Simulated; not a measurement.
**LiGe₁₂: single-point calculation**

System: LiGe₁₂ (defect cell, 13 atoms in the cell).
Method: DFT LDA, scalar-relativistic, plane waves, PAW, PAW set soft_1, no spin polarisation.

The structure derives from an entry of the Crystallography Open Database. Figures and captions count atoms from 1; the log counts them from 0 in places.

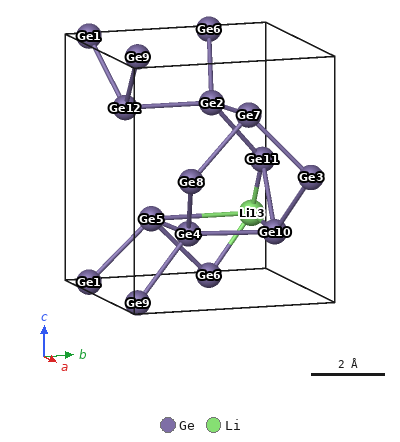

**Figure 1.** The input geometry (ball-and-stick view of the cell of the calculation, seen slightly off an axis; atoms are numbered from 1 in the order of the input).

Key numbers:

```csv
quantity,value
outcome,converged
electrons treated,171
free energy,−50787.4084 eV
Fermi energy,10.529 eV
gap on the k-point mesh,none (metallic)
pressure,5.29 GPa
largest force (length of the vector),4.661 eV/Å
hardware,"4 threads of Arm Neoverse N1, 98 GiB of memory available, shared host"
wall time,72 s (CPU time 4.7 min)
peak memory,1.1 GiB
```

Remarks:

The program warns: the PAW datasets were made with another functional.

Input:
```yaml
crystal:
  lattice:
    - [5.8744514485, 0.0, 0.0]
    - [0.0, 5.8744514485, 0.0]
    - [0.0, 0.0, 6.9129473587]
  atoms:
    - { symbol: Ge, position: [0.0885462923, 0.0885462923, 0.0] }
    - { symbol: Ge, position: [0.4114537077, 0.5885462923, 0.75] }
    - { symbol: Ge, position: [0.9114537077, 0.9114537077, 0.5] }
    - { symbol: Ge, position: [0.5885462923, 0.4114537077, 0.25] }
    - { symbol: Ge, position: [0.171840098, 0.3702689561, 0.2556300397] }
    - { symbol: Ge, position: [0.1297310439, 0.671840098, 0.0056300397] }
    - { symbol: Ge, position: [0.828159902, 0.6297310439, 0.7556300397] }
    - { symbol: Ge, position: [0.8702689561, 0.328159902, 0.5056300397] }
    - { symbol: Ge, position: [0.671840098, 0.1297310439, 0.9943699603] }
    - { symbol: Ge, position: [0.6297310439, 0.828159902, 0.2443699603] }
    - { symbol: Ge, position: [0.328159902, 0.8702689561, 0.4943699603] }
    - { symbol: Ge, position: [0.3702689561, 0.171840098, 0.7443699603] }
    - { symbol: Li, position: [0.171840098, -0.1297310439, 0.2556300397] }
basis:
  ecutwfc: 420
kpoints:
  mp_grid: { grid: [4, 4, 4] }
hamiltonian:
  xc: lda
  pseudopotentials: { kind: paw, paw: { folder: soft_1 } }
scf:
  occupations: { method: gaussian, width: 0.05 }
output:
  forces: true
  stress: true
  eigenvalues: true
  write_density: true
  write_potential: true
  elf: true
  volumetric_format: npy
```

Launch command:
```bash
dft run input.yaml --threads 4 --pin off --max-ram 8192MiB --backend cpu --events-out ev --progress --plain --runs-dir out
```

What the program printed:
```
Warning: [file] the record states the generating functional pbe (its physics header spells it `PBE`), which answers neither for hamiltonian.xc's functional nor for the lda family's — results may be inconsistent (PPs are generated against a specific XC)
Warning: [file] the record states the generating functional pbe (its physics header spells it `PBE`), which answers neither for hamiltonian.xc's functional nor for the lda family's — results may be inconsistent (PPs are generated against a specific XC)
Engine: dft, aarch64-unknown-linux-gnu
Pseudopotentials: kind: paw
Pseudopotential: Ge, paw, valence charge 14, recommended cutoff 420 eV (normal), [file]
Pseudopotential: Li, paw, valence charge 3, recommended cutoff 420 eV (normal), [file]
Functional definition: SPW92
  exchange = slater_x
  correlation = pw_c
Crystal: 13 atoms, lattice volume = 238.560 Å³
Basis set: ecut = 420 eV, 4603 PW (Γ)
Bands: 103, of which v1, the nominal top of the filled ones, is band 86 counted from 1 (85 counted from 0)
Symmetry: 1 space group operations
Space group: P1 (ITA 1), of the structure as read, at distance tolerance 6.2e-5 Å
k-points: 36 of 64 (time reversal used)
Non-local potential: Ge, projectors of the file, l = 0: 2, l = 1: 2, l = 2: 3, l = 3: 1
Non-local potential: Li, projectors of the file, l = 0: 3, l = 1: 2, l = 2: 1
PAW form: soft (Blöchl's): semilocal exchange-correlation on the pseudo side does not see the compensation charge
PAW frozen core: Ge, regenerated for the run's functional, and the local potential with it (the file was generated under x = pbe(κ = 0.804, μ = 0.2195149727645171), c = pbe(β = 0.06672455060314922))
PAW one-centre angular grid: Ge, 590 points (default); XC on 64 Gauss nodes
PAW one-centre angular grid: Li, 110 points (default); XC on 64 Gauss nodes
Initial density: superposition of atomic densities (chi_scale 0.1, normalization cell, long waves kept (reshape's long-wave potential 0.04 eV rms))
Initial wavefunctions: pseudopotential atomic-orbital guess
Functional: x = slater, c = lda
SCF iter   1: F=—  HF=-50789.318015 eV  |F-HF|=—  |Δ(HF+E_count)|=         —  Δρ=3.92e-2  dr2=7.92e0  ethr=3.10e-3  ⟨swp⟩=5.7  Hψ=12770  notcnv=0  defer=29
preconditioner: auto → Kerker (q_TF=auto, 2.581 Å⁻¹)  [metal: Δε(μ)=0.020 eV  Ē_g=22.281 eV  σ=0.050 eV  W_gap=0.22  n_scr=80 (ndim 8)  ℏωp=31.3 eV  f_vac=0.000  D(μ)=3.06/eV (n_scr^D=18)]
SCF iter   2: F=—  HF=-50788.319447 eV  |F-HF|=—  |Δ(HF+E_count)|=   9.99e-1  Δρ=2.54e-2  dr2=3.76e0  ethr=3.10e-3  ⟨swp⟩=2.0  Hψ=4525  notcnv=0  defer=384
SCF iter   3: F=—  HF=-50787.469982 eV  |F-HF|=—  |Δ(HF+E_count)|=   8.49e-1  Δρ=5.56e-3  dr2=1.48e-1  ethr=2.20e-3  ⟨swp⟩=2.7  Hψ=4336  notcnv=0  defer=384
SCF iter   4: F=—  HF=-50787.418394 eV  |F-HF|=—  |Δ(HF+E_count)|=   5.16e-2  Δρ=3.45e-3  dr2=4.10e-2  ethr=8.68e-5  ⟨swp⟩=2.2  Hψ=7317  notcnv=0  defer=360
SCF iter   5: F=—  HF=-50787.409579 eV  |F-HF|=—  |Δ(HF+E_count)|=   8.81e-3  Δρ=8.11e-4  dr2=5.44e-3  ethr=2.40e-5  ⟨swp⟩=2.0  Hψ=6693  notcnv=0  defer=360
SCF iter   6: F=—  HF=-50787.408681 eV  |F-HF|=—  |Δ(HF+E_count)|=   8.98e-4  Δρ=3.71e-4  dr2=5.11e-4  ethr=3.18e-6  ⟨swp⟩=2.0  Hψ=6432  notcnv=0  defer=360
SCF iter   7: F=—  HF=-50787.408466 eV  |F-HF|=—  |Δ(HF+E_count)|=   2.16e-4  Δρ=1.82e-4  dr2=1.19e-4  ethr=2.99e-7  ⟨swp⟩=2.0  Hψ=6395  notcnv=0  defer=360
SCF iter   8: F=—  HF=-50787.408405 eV  |F-HF|=—  |Δ(HF+E_count)|=   6.07e-5  Δρ=6.58e-5  dr2=2.37e-5  ethr=6.93e-8  ⟨swp⟩=2.0  Hψ=6391  notcnv=0  defer=360
SCF iter   9: F=—  HF=-50787.408396 eV  |F-HF|=—  |Δ(HF+E_count)|=   9.02e-6  Δρ=2.09e-5  dr2=2.71e-6  ethr=1.39e-8  ⟨swp⟩=2.0  Hψ=6605  notcnv=0  defer=360
SCF iter  10: F=—  HF=-50787.408395 eV  |F-HF|=—  |Δ(HF+E_count)|=   5.53e-7  Δρ=7.18e-6  dr2=1.92e-7  ethr=1.59e-9  ⟨swp⟩=2.0  Hψ=6431  notcnv=0  defer=360
SCF iter  11: F=-50787.408395 eV  HF=-50787.408395 eV  |F-HF|=8.58e-8  |Δ(HF+E_count)|=   4.64e-8  Δρ=3.71e-6  dr2=4.47e-8  ethr=5.85e-11  ⟨swp⟩=14.7  Hψ=29767  notcnv=0
SCF 1 converged in 11 iterations: F = -50787.408395 eV  dr2 = 4.47e-8
  greatest PAW one-centre occupation: 1.001 electrons in one spin orbital (limit 2), on the Li atom at site 12 (counted from 0), in its partial waves of l = 0
```

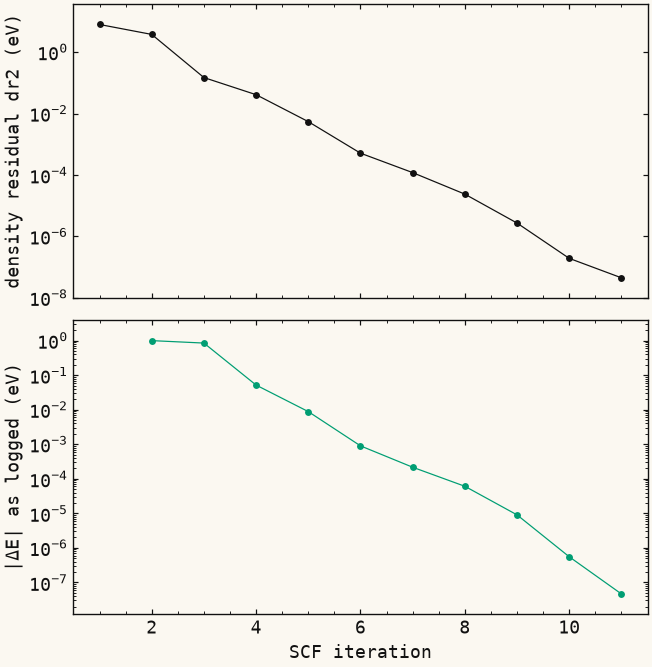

**Figure 2.** Convergence of the self-consistent field: density residual dr2 and size of the energy change against the SCF iteration. The residual falls at every step.

```
SCF converged after 11 iterations
Free energy (F): -50787.408395 eV
Harris-Foulkes:  -50787.408395 eV  (|F-HF|=8.58e-8)
Internal energy: -50787.402965 eV  (E = F + TS)
E sigma→0 (E₀):  -50787.405680 eV
Entropy (-TS):   -0.005430 eV (-0.418 meV/atom)
Fermi energy:    10.529385 eV
--- Per-component energies (eV) ---
  E_band       = -1607.294620
  E_kinetic    = 1149.924056
  E_local      = -24814.710383  (includes V_loc(G=0)·N_el)
  E_nonlocal   = 2624.219449
  E_hartree    = 11890.613725
  E_xc         = -876.010499
  E_vxc        = -811.652414  (∫ρ·V_xc dr)
  E_paw        = -23222.811596  (= ΣΔE_a)
  E_vpaw       = -3536.307473  (= ΣTr[D̂ρ^β])
  E_aug_tail   = 0.000449  (compensation charges beyond the density's cutoff)
  E_ewald      = -17561.528084
  E_core_change = 22.899918  (= ΣΔE_core)
  E_smearing   = -0.005430  (= −TS)
  E_closure    = 0.000000  (closes the sum)
  Σ components = -50787.408395   (vs F -50787.408395, Δ=0.00e0)
--- Forces (eV/Å), atoms counted from 1 ---
  atom   1  Ge    -0.31475035     1.12380300    -1.07989575
  atom   2  Ge     0.03403724    -0.02482997    -0.00409767
  atom   3  Ge    -1.08177411     0.13755620     0.75168113
  atom   4  Ge     0.17462723    -0.15652486     0.01100865
  atom   5  Ge     0.12678184    -0.03269827     0.25533107
  atom   6  Ge    -0.21510032    -1.42039519    -1.76042916
  atom   7  Ge     0.02974066     0.03867799     0.04353195
  atom   8  Ge    -0.01728734     0.03503371     0.00525207
  atom   9  Ge    -0.03112371     0.02709017    -0.01941478
  atom  10  Ge     0.14309195    -0.13540800    -0.23083002
  atom  11  Ge     2.34045196     0.03399693     4.03058320
  atom  12  Ge     0.01528032    -0.00558301    -0.00884381
  atom  13  Li    -1.20394322     0.37927463    -1.99382533
  max |Σ_I F_I| component: 5.15e-5 eV/Å
--- Stress (GPa, compression-positive) ---
        3.903632      -0.546964       2.056806
       -0.546964       3.229491       0.544767
        2.056806       0.544767       8.739648
  P = ⅓ Tr σ = 5.2909 GPa (52.909 kbar)
--- Band table (eV; the first three rows and the last of 36) ---
  k-point 0: bands = ["-35.3754", "-14.9120", "-14.8815", "-14.8689", "-14.8588", "-14.8388", "-14.8291", "-14.8181", "-14.8086", "-14.8042", "-14.7958", "-14.7809", "-14.7743", "-14.7638", "-14.7592", "-14.7467", "-14.7431", "-14.7242", "-14.7238", "-14.7144", "-14.7073", "-14.7045", "-14.7011", "-14.6926", "-14.6858", "-14.6803", "-14.6762", "-14.6598", "-14.6580", "-14.6473", "-14.6438", "-14.6423", "-14.6310", "-14.6272", "-14.6216", "-14.6057", "-14.6003", "-14.5981", "-14.5908", "-14.5878", "-14.5739", "-14.5704", "-14.5572", "-14.5470", "-14.5446", "-14.5426", "-14.5387", "-14.5361", "-14.5164", "-14.5095", "-14.5077", "-14.5012", "-14.4895", "-14.4776", "-14.4725", "-14.4676", "-14.4566", "-14.4516", "-14.4397", "-14.4267", "-14.3900", "-3.1767", "-0.8239", "-0.6121", "0.2076", "0.7647", "0.7882", "0.8524", "3.0679", "3.5382", "3.6620", "3.8028", "4.1282", "5.3741", "5.5768", "5.8044", "6.0389", "6.3944", "6.6298", "6.6761", "7.7074", "8.2953", "8.3862", "8.5151", "9.0315", "10.8987", "11.1932", "11.2515", "12.1177", "12.9837", "13.2084", "13.2540", "13.3469", "13.8468", "13.9160", "14.4447", "14.4719", "15.3505", "15.6982", "15.9405", "16.1480", "16.1713", "16.6386"]
  k-point 1: bands = ["-35.3754", "-14.9123", "-14.8811", "-14.8698", "-14.8594", "-14.8403", "-14.8291", "-14.8172", "-14.8126", "-14.8029", "-14.7936", "-14.7811", "-14.7759", "-14.7592", "-14.7517", "-14.7482", "-14.7413", "-14.7240", "-14.7219", "-14.7148", "-14.7100", "-14.7045", "-14.6982", "-14.6936", "-14.6900", "-14.6815", "-14.6779", "-14.6653", "-14.6552", "-14.6477", "-14.6463", "-14.6398", "-14.6362", "-14.6240", "-14.6217", "-14.6104", "-14.6011", "-14.5960", "-14.5909", "-14.5841", "-14.5720", "-14.5691", "-14.5579", "-14.5493", "-14.5444", "-14.5413", "-14.5386", "-14.5352", "-14.5165", "-14.5100", "-14.5062", "-14.5015", "-14.4896", "-14.4817", "-14.4731", "-14.4653", "-14.4572", "-14.4502", "-14.4387", "-14.4264", "-14.3904", "-3.0095", "-1.7240", "0.1828", "0.3238", "0.5014", "0.9149", "1.3158", "2.4675", "3.1116", "3.8518", "3.9566", "4.0630", "4.9545", "5.1786", "6.3639", "6.4540", "6.8580", "7.0633", "7.2337", "7.4135", "7.8832", "8.3271", "8.5295", "8.6262", "11.3345", "11.4794", "11.7301", "12.0175", "12.1076", "12.1798", "12.3033", "12.7538", "13.5902", "14.1513", "15.0710", "15.1373", "15.3142", "15.8005", "15.8981", "15.9449", "16.0860", "16.3851"]
  k-point 2: bands = ["-35.3754", "-14.9125", "-14.8806", "-14.8709", "-14.8599", "-14.8415", "-14.8292", "-14.8173", "-14.8136", "-14.8027", "-14.7931", "-14.7806", "-14.7761", "-14.7549", "-14.7499", "-14.7446", "-14.7335", "-14.7313", "-14.7232", "-14.7128", "-14.7098", "-14.7028", "-14.6979", "-14.6974", "-14.6886", "-14.6872", "-14.6785", "-14.6645", "-14.6570", "-14.6502", "-14.6451", "-14.6411", "-14.6377", "-14.6256", "-14.6211", "-14.6126", "-14.6010", "-14.5989", "-14.5852", "-14.5819", "-14.5715", "-14.5674", "-14.5578", "-14.5511", "-14.5449", "-14.5417", "-14.5370", "-14.5346", "-14.5161", "-14.5099", "-14.5055", "-14.5026", "-14.4885", "-14.4850", "-14.4742", "-14.4639", "-14.4576", "-14.4488", "-14.4378", "-14.4261", "-14.3908", "-2.5260", "-2.5038", "0.3109", "0.3835", "0.8691", "0.8947", "1.7315", "1.8810", "3.3356", "3.3714", "3.8280", "3.9997", "4.9726", "5.0073", "6.3869", "6.7114", "7.1577", "7.3523", "7.5232", "7.5550", "8.1698", "8.3891", "8.6447", "8.7497", "10.2791", "10.3843", "10.9481", "11.2166", "12.8629", "13.0574", "13.0901", "13.1117", "14.0059", "14.2004", "14.2554", "14.2701", "14.8207", "14.9346", "15.3558", "15.3878", "16.7386", "16.8371"]
  k-point 35: bands = ["-35.3754", "-14.9003", "-14.8914", "-14.8677", "-14.8554", "-14.8421", "-14.8182", "-14.8130", "-14.8047", "-14.7943", "-14.7844", "-14.7774", "-14.7745", "-14.7632", "-14.7510", "-14.7477", "-14.7379", "-14.7339", "-14.7272", "-14.7171", "-14.7065", "-14.7025", "-14.6915", "-14.6852", "-14.6833", "-14.6806", "-14.6753", "-14.6624", "-14.6515", "-14.6491", "-14.6380", "-14.6298", "-14.6259", "-14.6205", "-14.6181", "-14.6099", "-14.6040", "-14.5950", "-14.5844", "-14.5785", "-14.5744", "-14.5677", "-14.5618", "-14.5556", "-14.5540", "-14.5457", "-14.5385", "-14.5341", "-14.5195", "-14.5109", "-14.5096", "-14.5017", "-14.4922", "-14.4906", "-14.4884", "-14.4806", "-14.4664", "-14.4468", "-14.4447", "-14.4357", "-14.4146", "-1.1618", "-1.0520", "-0.9599", "-0.9119", "-0.0113", "0.0375", "0.1344", "0.1401", "4.4072", "4.9547", "5.0175", "5.0415", "6.6985", "6.7569", "6.7905", "6.8062", "7.8952", "8.1493", "8.1567", "8.1859", "8.4293", "8.5116", "8.5435", "8.5970", "10.0450", "10.2675", "10.7078", "10.8212", "11.0253", "11.3426", "11.5671", "11.6090", "13.3669", "13.6425", "13.6938", "13.7227", "14.8470", "14.9457", "14.9908", "15.0102", "15.7727", "15.9281"]
```

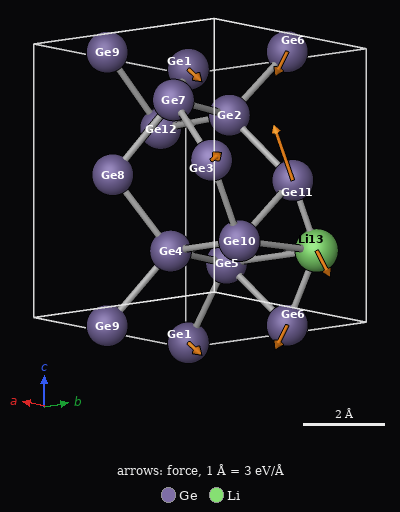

**Figure 3.** Forces on the atoms as orange arrows (ball-and-stick view of the cell of the calculation, seen at an oblique angle; atoms are numbered from 1 in the order of the input); the smallest are left out. The largest act on Ge11 (4.66 eV/Å); Li13 (2.36 eV/Å); Ge6 (2.27 eV/Å); Ge1 (1.59 eV/Å). The geometry is not a stationary point of this energy.

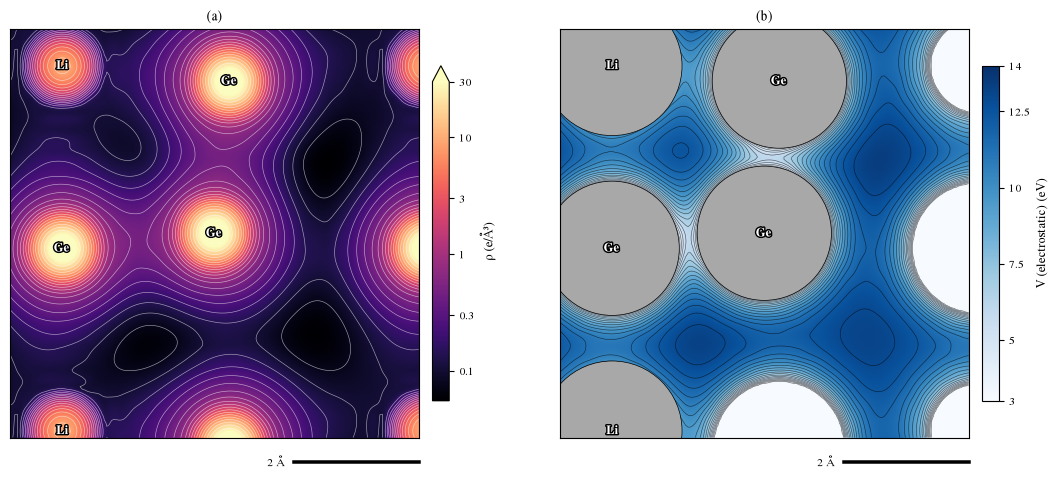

**Figure 4.** (a) valence pseudo-density; (b) electrostatic potential energy of an electron on the (001) plane of the calculation cell. Grey discs, where drawn, cover atomic cores. The section cuts through Ge and Li sites. Ge–Ge (2.46 Å): ρ at the midpoint is about 0.48 e/Å³. Away from the nuclei the density in this plane falls to 0.06 e/Å³ at its lowest. Outside the cores the potential energy rises away from the atoms and is highest about 2.1 Å from the nearest atoms; outside the discs it spans about 10 eV, and its zero is arbitrary. In a PAW calculation such maps are meaningful between the atoms, not at the nuclei.

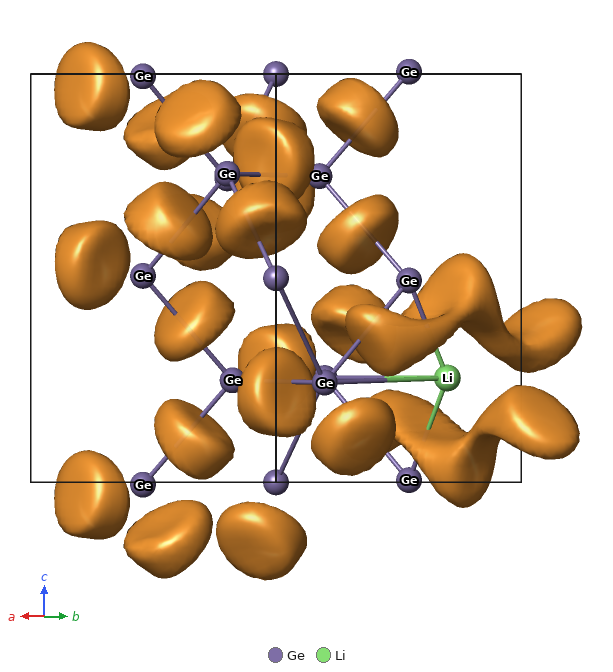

**Figure 5.** Isosurface of the electron localisation function at 0.55 (orange), seen along [110]. Only the valence region is drawn (cores and ρ < 0.01 e/Å³ removed). Sticks mark near contacts. The outline is the calculation cell. Along the contacts the grid gives the following. Li–Ge (1.89 Å): the ELF is about 0.55 at the midpoint (no localised pair between them). Ge–Ge (2.46 Å): the ELF peaks at about 0.70 between the atoms.
